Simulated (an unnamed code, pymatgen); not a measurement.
# Lattice constants of CuIr₂S₄: measured and computed

Cuproiridsite (CuIr₂S₄) (space group Fd3̄m, No. 227), with a = 9.847 Å, as measured (doi:10.1143/JPSJ.63.3333). The cell and the atoms were relaxed at zero pressure with four functionals in the unnamed code.

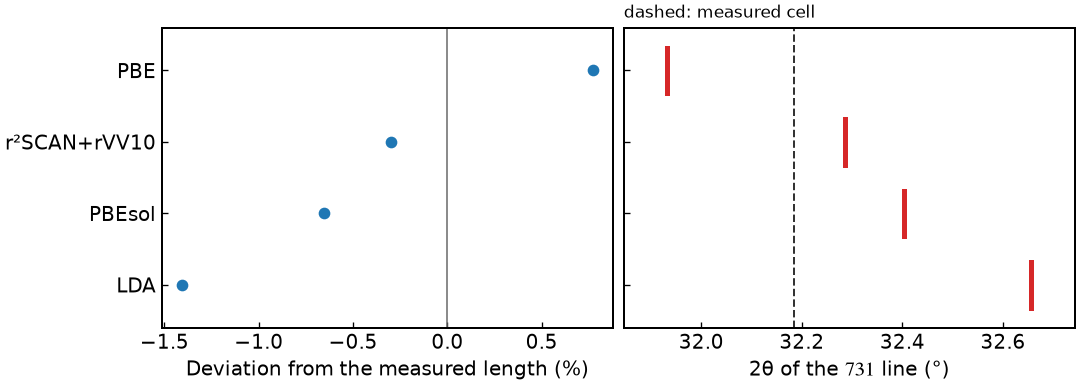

r²SCAN+rVV10 comes closest to the measured volume (−0.9 %); LDA gives the smallest cell (−4.2 %) and PBE the largest (+2.3 %). LDA, PBEsol and PBE follow in their usual order: LDA binds most strongly, PBE least. In a powder pattern that matters: with Mo Kα radiation (0.7107 Å) the (731) line stands at 32.19° for the measured cell and between 31.93° and 32.66° for the computed ones, a smaller cell giving the larger angle. The computed cells leave out thermal expansion and zero-point motion, which usually make a real cell slightly larger; it was measured at 295 K.

| functional | a (Å) | volume (%) |
| --- | --- | --- |
| measured | 9.847 |  |
| LDA | 9.709 | −4.2 |
| PBEsol | 9.783 | −2.0 |
| r²SCAN+rVV10 | 9.818 | −0.9 |
| PBE | 9.923 | +2.3 |

Measured cost of the runs behind these results (CuIr2S4), all on 4 threads of Intel Xeon Platinum 8375C at 2.90GHz (Ice Lake), shared host:

| program | run | level | atoms | k-mesh | cutoff | wall time |
| --- | --- | --- | --- | --- | --- | --- |
| pymatgen | X-ray powder pattern | – | – | – | – | 1.7 s |
| unnamed code | cell relaxation | PBEsol, spin-polarised | 14 | 5×5×5 | 420 eV | 33 s |
| unnamed code | cell relaxation | LDA, spin-polarised | 14 | 5×5×5 | 420 eV | 31 s |
| unnamed code | cell relaxation | r2SCAN+rVV10, spin-polarised | 14 | 5×5×5 | 500 eV | 97 s |
| unnamed code | cell relaxation | PBE, spin-polarised | 14 | 5×5×5 | 420 eV | 34 s |
